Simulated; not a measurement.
Single-point calculation, with input and output: VCl2O

- system: VCl2O (Immm, 4 atoms in the cell)
- method: DFT PBE+U, scalar-relativistic, plane waves, PAW, Ueff = 3.25 eV on V d, no spin polarisation

The structure derives from a Materials Project entry. It belongs to a series of runs on one base structure; here: volume nm: 1.1 V/V0. Figures and captions count atoms from 1; the log counts them from 0 in places.

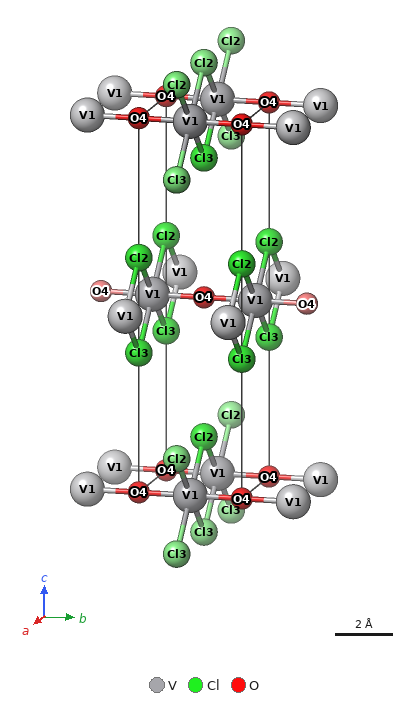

**Figure 1.** The structure as given in the input (ball-and-stick view of the cell 2 times as large as that of the calculation, set on its symmetry axes, seen slightly off an axis; neighbours outside the cell are drawn fainter; atoms are numbered from 1 in the order of the input). An atom can appear more than once, as a periodic image.

## The input
```yaml
crystal:
  lattice:
    - [-1.8157229154, 1.8798646727, 6.7558077973]
    - [1.8157229154, -1.8798646727, 6.7558077973]
    - [1.8157229154, 1.8798646727, -6.7558077973]
  atoms:
    - { symbol: V, position: [0.5, 0.0, 0.5] }
    - { symbol: Cl, position: [0.627182, 0.627182, 0.0] }
    - { symbol: Cl, position: [0.372818, 0.372818, 0.0] }
    - { symbol: O, position: [0.0, 0.0, 0.0] }
basis:
  ecutwfc: 420
kpoints:
  mp_grid: { grid: [10, 10, 10] }
hamiltonian:
  xc: pbe
  hubbard: { sites: [{ species: V, l: d, u_eff: 3.25 }] }
scf:
  occupations: { method: gaussian, width: 0.02 }
output:
  forces: true
  stress: true
  eigenvalues: true
  write_density: true
  write_potential: true
  elf: true
  volumetric_format: npy
```

Hardware: 1 thread of Intel Xeon @ 2.60GHz (Ice Lake), 24 GiB of memory available, shared host.

Launched with:
```bash
dft run input.yaml --threads 1 --pin off --max-ram 2560MiB --backend cpu --events-out ev --progress --plain --runs-dir out
```

## Log
```
basis.fft_grid_basis auto: the FFT boxes are laid along the combinations [[1, -1, 0], [0, 1, 0], [0, 1, 1]] of the cell's own vectors, 5.227, 7.244 and 3.631 Å long. The dense box has 36×50×25 points. Along the cell's own vectors, as sized, it would have 50×50×50, 2.78 times as many. Of the 8 symmetry operations that the crystal satisfies within crystal.symmetry.tolerance (time reversal apart; of a slab, those that keep its plane) the dense box along the cell's own vectors carries 8, and the one as laid loses 6 of those. basis.fft_grid_basis: typed keeps the cell's own vectors: state it where this run's energies or levels are differenced outside the engine with another run's, or held beside a run that keeps those vectors. Those combinations have planes normal to reciprocal vector 3, as the cell's own vectors have. Each planar average written beside output.write_density, output.write_potential has a row for each plane of the box: 25. The volumetric files lie along those combinations, not along the cell's own vectors: a cube or XSF file states them, and fields.json those of NumPy files.
V: projections on atomic orbitals take those of the free atom [Ne] 3s2 3p6 3d3 4s2, of charge +0.00 (hamiltonian.pseudopotentials.projection_atoms); the dataset's partial waves leave at most 5.8e-7 of an orbital's norm unspanned inside its sphere
Cl: projections on atomic orbitals take those of the free atom [Ne] 3s2 3p5, of charge +0.00 (hamiltonian.pseudopotentials.projection_atoms); the dataset's partial waves leave at most 2.1e-7 of an orbital's norm unspanned inside its sphere
O: projections on atomic orbitals take those of the free atom [He] 2s2 2p4, of charge +0.00 (hamiltonian.pseudopotentials.projection_atoms); the dataset's partial waves leave at most 1.9e-8 of an orbital's norm unspanned inside its sphere
Engine: dft, x86_64-unknown-linux-gnu
Pseudopotentials: kind: paw
Pseudopotential: V, paw, valence charge 13, recommended cutoff 420 eV (normal), V.paw
Pseudopotential: Cl, paw, valence charge 7, recommended cutoff 420 eV (normal), Cl.paw
Pseudopotential: O, paw, valence charge 6, recommended cutoff 420 eV (normal), O.paw
Functional definition: PBE
  parameter kappa = 0.804
  parameter beta = 0.06672455060314922
  exchange = pbe_x(kappa = kappa, mu = beta*pi^2/3)
  correlation = pbe_c(beta = beta)
Crystal: 4 atoms, lattice volume = 92.239 Å³
Basis set: ecut = 420 eV, 1799 PW (Γ), FFT grids on a1−a2, a2, a2+a3, exchange–correlation on 72×100×50 points (8 copies of the dense FFT grid, shifted against one another)
Bands: 21, of which v1, the nominal top of the filled ones, is band 17 counted from 1 (16 counted from 0)
Symmetry: 8 space group operations
Space group: Immm (ITA 71), of the structure as read, at distance tolerance 4.5e-5 Å
k-points: 171 of 1000
Non-local potential: V, projectors of the file, l = 0: 3, l = 1: 2, l = 2: 3, l = 3: 1
Non-local potential: Cl, projectors of the file, l = 0: 2, l = 1: 2, l = 2: 2
Non-local potential: O, projectors of the file, l = 0: 2, l = 1: 2, l = 2: 1
PAW form: soft (Blöchl's): semilocal exchange-correlation on the pseudo side does not see the compensation charge
PAW one-centre angular grid: V, 590 points (default); XC on 64 Gauss nodes
PAW one-centre angular grid: Cl, 110 points (default); XC on 64 Gauss nodes
PAW one-centre angular grid: O, 110 points (default); XC on 64 Gauss nodes
Initial density: superposition of atomic densities (chi_scale 0.1, normalization cell, long waves of neutral atoms under a Hubbard term (reshape's long-wave potential 0.19 eV rms, cloud 2.55 Å wide))
Initial wavefunctions: pseudopotential atomic-orbital guess
Functional: x = pbe(κ = 0.804, μ = 0.2195149727645171), c = pbe(β = 0.06672455060314922)
SCF iter   1: F=—  HF=-5641.791205 eV  |F-HF|=—  |Δ(HF+E_count)|=         —  Δρ=2.08e-1  dr2=7.53e1  ethr=3.10e-3  ⟨swp⟩=6.6  Hψ=16945  notcnv=0
preconditioner: auto → LDOS  [metal: Δε(μ)=0.001 eV  Ē_g=6.412 eV  σ=0.020 eV  W_gap=0.03  n_scr=20 (ndim 8)  ℏωp=19.3 eV  f_vac=0.168  D(μ)=11.98/eV (n_scr^D=166)  β→1.0]
SCF iter   2: F=—  HF=-5635.731919 eV  |F-HF|=—  |Δ(HF+E_count)|=    6.06e0  Δρ=1.12e-1  dr2=5.83e0  ethr=3.10e-3  ⟨swp⟩=4.0  Hψ=11261  notcnv=0  defer=8
SCF iter   3: F=—  HF=-5637.571512 eV  |F-HF|=—  |Δ(HF+E_count)|=    1.84e0  Δρ=7.34e-2  dr2=2.75e0  ethr=3.10e-3  ⟨swp⟩=3.0  Hψ=9103  notcnv=0  defer=21
SCF iter   4: F=—  HF=-5638.383766 eV  |F-HF|=—  |Δ(HF+E_count)|=   8.12e-1  Δρ=7.70e-2  dr2=2.70e0  ethr=3.10e-3  ⟨swp⟩=2.3  Hψ=8546  notcnv=0  defer=12
SCF iter   5: F=—  HF=-5638.386122 eV  |F-HF|=—  |Δ(HF+E_count)|=   2.36e-3  Δρ=4.20e-2  dr2=4.84e-1  ethr=3.10e-3  ⟨swp⟩=2.1  Hψ=7700  notcnv=0  defer=8
SCF iter   6: F=—  HF=-5638.604684 eV  |F-HF|=—  |Δ(HF+E_count)|=   2.19e-1  Δρ=2.38e-2  dr2=4.85e-1  ethr=1.47e-3  ⟨swp⟩=2.0  Hψ=7744  notcnv=0
SCF iter   7: F=—  HF=-5638.654970 eV  |F-HF|=—  |Δ(HF+E_count)|=   5.03e-2  Δρ=1.96e-2  dr2=3.62e-1  ethr=1.47e-3  ⟨swp⟩=2.0  Hψ=5101  notcnv=0
SCF iter   8: F=—  HF=-5638.667478 eV  |F-HF|=—  |Δ(HF+E_count)|=   1.25e-2  Δρ=1.33e-2  dr2=1.53e-1  ethr=1.10e-3  ⟨swp⟩=2.0  Hψ=4502  notcnv=0
SCF iter   9: F=—  HF=-5638.688665 eV  |F-HF|=—  |Δ(HF+E_count)|=   2.12e-2  Δρ=4.85e-3  dr2=1.15e-2  ethr=4.64e-4  ⟨swp⟩=2.0  Hψ=4453  notcnv=0
SCF iter  10: F=—  HF=-5638.697649 eV  |F-HF|=—  |Δ(HF+E_count)|=   8.98e-3  Δρ=1.23e-3  dr2=9.94e-4  ethr=3.49e-5  ⟨swp⟩=2.6  Hψ=7188  notcnv=0
SCF iter  11: F=—  HF=-5638.698123 eV  |F-HF|=—  |Δ(HF+E_count)|=   4.74e-4  Δρ=3.74e-4  dr2=9.11e-5  ethr=3.01e-6  ⟨swp⟩=2.0  Hψ=5972  notcnv=0
SCF iter  12: F=—  HF=-5638.698149 eV  |F-HF|=—  |Δ(HF+E_count)|=   2.59e-5  Δρ=2.56e-4  dr2=4.77e-5  ethr=2.76e-7  ⟨swp⟩=2.0  Hψ=5150  notcnv=0
SCF iter  13: F=—  HF=-5638.698150 eV  |F-HF|=—  |Δ(HF+E_count)|=   7.42e-7  Δρ=1.64e-4  dr2=9.11e-6  ethr=1.45e-7  ⟨swp⟩=1.4  Hψ=3679  notcnv=0
SCF iter  14: F=—  HF=-5638.698149 eV  |F-HF|=—  |Δ(HF+E_count)|=   8.11e-7  Δρ=1.17e-4  dr2=6.00e-6  ethr=2.76e-8  ⟨swp⟩=2.1  Hψ=4501  notcnv=0
SCF iter  15: F=—  HF=-5638.698150 eV  |F-HF|=—  |Δ(HF+E_count)|=   1.03e-6  Δρ=5.79e-5  dr2=1.11e-6  ethr=1.82e-8  ⟨swp⟩=1.0  Hψ=3591  notcnv=0
SCF iter  16: F=—  HF=-5638.698152 eV  |F-HF|=—  |Δ(HF+E_count)|=   1.49e-6  Δρ=2.65e-5  dr2=3.66e-7  ethr=3.36e-9  ⟨swp⟩=2.2  Hψ=5670  notcnv=0
SCF iter  17: F=-5638.698152 eV  HF=-5638.698152 eV  |F-HF|=1.81e-8  |Δ(HF+E_count)|=   4.98e-7  Δρ=7.62e-6  dr2=2.62e-8  ethr=3.03e-10  ⟨swp⟩=6.4  Hψ=23299  notcnv=0
SCF 1 converged in 17 iterations: F = -5638.698152 eV  dr2 = 2.62e-8
  greatest PAW one-centre occupation: 1.000 electrons in one spin orbital (limit 2), on the V atom at site 0 (counted from 0), in its partial waves of l = 0
```

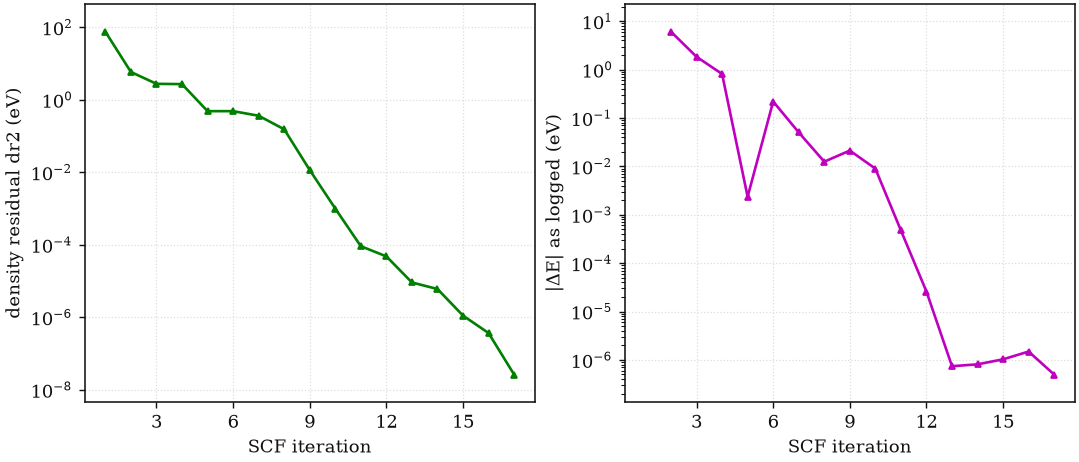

**Figure 2.** Convergence of the self-consistent field: density residual dr2 and size of the energy change against the SCF iteration. The residual falls almost steadily, with no more than small rises.

```
SCF converged after 17 iterations
Free energy (F): -5638.698152 eV
Harris-Foulkes:  -5638.698152 eV  (|F-HF|=1.81e-8)
Internal energy: -5638.697758 eV  (E = F + TS)
E sigma→0 (E₀):  -5638.697955 eV
Entropy (-TS):   -0.000394 eV (-0.099 meV/atom)
Fermi energy:    2.599972 eV
--- Per-component energies (eV) ---
  E_band       = -427.504307
  E_kinetic    = 820.669042
  E_local      = -3485.541076  (includes V_loc(G=0)·N_el)
  E_nonlocal   = 54.344145
  E_hartree    = 1449.360477
  E_xc         = -414.174312
  E_vxc        = -497.630585  (∫ρ·V_xc dr)
  E_hubbard    = 3.329035  (on-site DFT+U / exact-exchange correction)
  E_vhub       = 1.362190  (the Hubbard potential's part of the band-sum identity)
  E_paw        = -2584.470881  (= ΣΔE_a)
  E_vpaw       = -219.440193  (= ΣTr[D̂ρ^β])
  E_aug_tail   = 0.002810  (compensation charges beyond the density's cutoff)
  E_ewald      = -1482.216997
  E_smearing   = -0.000394  (= −TS)
  E_closure    = -0.000000  (closes the sum)
  Σ components = -5638.698152   (vs F -5638.698152, Δ=0.00e0)
--- Forces (eV/Å), atoms counted from 1 ---
  atom   1  V      0.00000000     0.00000000     0.00000000
  atom   2  Cl     0.00000000     0.00000000    -0.68207344
  atom   3  Cl     0.00000000     0.00000000     0.68207344
  atom   4  O      0.00000000     0.00000000     0.00000000
  max |Σ_I F_I| component: 1.11e-16 eV/Å
--- Stress (GPa, compression-positive) ---
       -8.623077       0.000000       0.000000
        0.000000     -12.305362       0.000000
        0.000000       0.000000      -3.979594
  P = ⅓ Tr σ = -8.3027 GPa (-83.027 kbar)
--- Band table (eV; the first three rows and the last of 171) ---
  k-point 0: bands = ["-63.2839", "-37.3818", "-36.9742", "-36.7170", "-15.1286", "-11.9193", "-11.6206", "-1.6511", "-0.6578", "-0.4376", "-0.0803", "0.0615", "0.8898", "1.2063", "1.4130", "1.4982", "2.0981", "2.9560", "3.5787", "4.3297", "4.6409"]
  k-point 1: bands = ["-63.2838", "-37.3849", "-36.9758", "-36.7165", "-15.0562", "-11.8899", "-11.6003", "-1.5871", "-0.9595", "-0.5719", "-0.2398", "-0.0991", "0.8149", "0.9353", "1.3334", "1.4076", "2.2952", "3.2249", "3.6467", "4.5882", "4.6706"]
  k-point 2: bands = ["-63.2834", "-37.3930", "-36.9802", "-36.7152", "-14.8628", "-11.8075", "-11.5492", "-1.6978", "-1.3943", "-0.8439", "-0.6304", "-0.2913", "0.0410", "0.6598", "1.2384", "1.4393", "2.5214", "3.7087", "3.9535", "4.5406", "5.3798"]
  k-point 170: bands = ["-63.2840", "-37.3818", "-36.9742", "-36.7170", "-15.1280", "-11.8590", "-11.6901", "-1.3185", "-0.6670", "-0.3987", "-0.1533", "-0.1115", "0.8242", "0.9678", "1.3742", "1.4139", "2.1204", "2.9561", "3.6026", "4.4980", "4.7082"]
Occupation matrices written to [file]
```

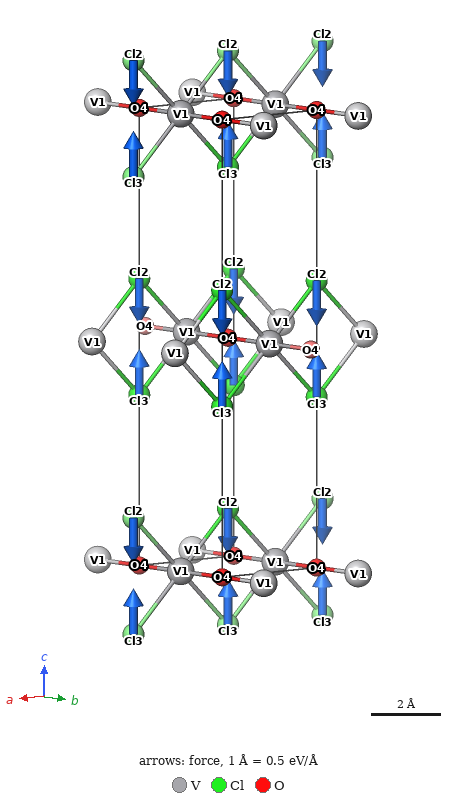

**Figure 3.** Forces on the atoms as blue arrows (ball-and-stick view of the cell 2 times as large as that of the calculation, set on its symmetry axes, seen at an oblique angle; neighbours outside the cell are drawn fainter; atoms are numbered from 1 in the order of the input). The largest act on Cl2, Cl3 (0.68 eV/Å). The geometry is not a stationary point of this energy.

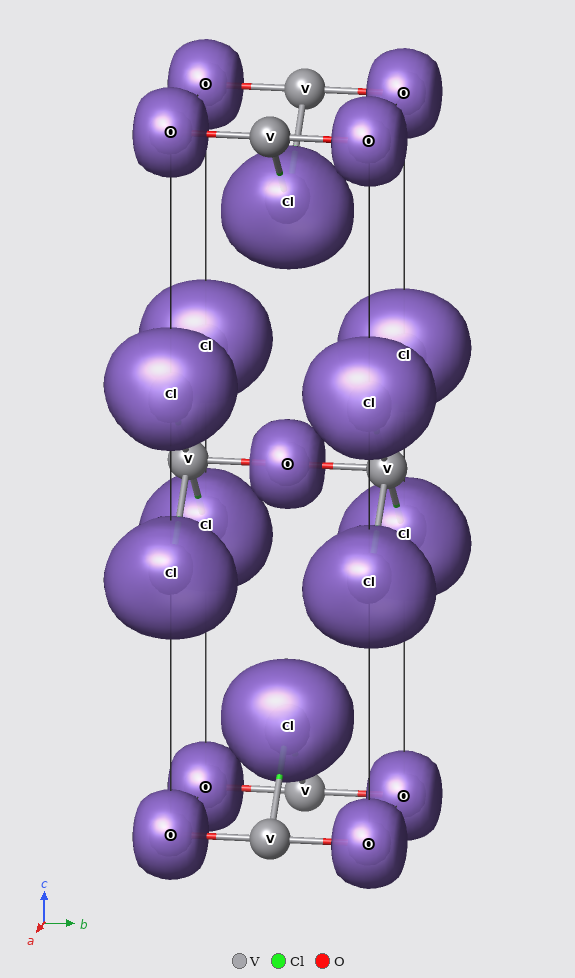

**Figure 4.** Isosurface of the electron localisation function at 0.75 (purple), seen slightly off an axis. Only the valence region is drawn (cores and ρ < 0.01 e/Å³ removed). Sticks mark near contacts. The outline is the cell set on symmetry axes. Along the contacts the grid gives the following. V–O (1.88 Å): the ELF is about 0.20 at the midpoint (a polar contact without a shared pair, in a metal). V–Cl (2.50 Å): the ELF is about 0.50 at the midpoint (no shared pair; the contact is polar). In a PAW calculation such maps are meaningful between the atoms, not at the nuclei.

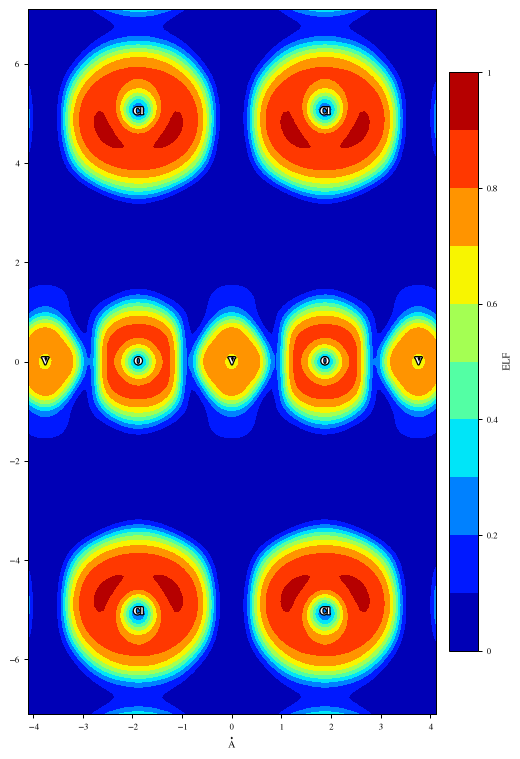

**Figure 5.** ELF on the (100) plane of the conventional cell. The section cuts through V, Cl and O sites. V–O (1.88 Å): the ELF is about 0.20 at the midpoint (no shared pair; the contact is polar). The strong features right at V lie inside the PAW spheres (semicore, d or f shells) and say nothing about bonding.

## Key numbers

- outcome: converged
- space group (tolerance 0.01 Å): Immm (71)
- electrons treated: 33
- free energy: −5638.6982 eV
- Fermi energy: 2.600 eV
- gap on the k-point mesh: none (metallic)
- pressure: −8.30 GPa
- largest force (length of the vector): 0.682 eV/Å
- wall time: 33 s
- peak memory: 0.81 GiB

## Notes

The run has no spin polarisation, so a magnetic state may lie lower.
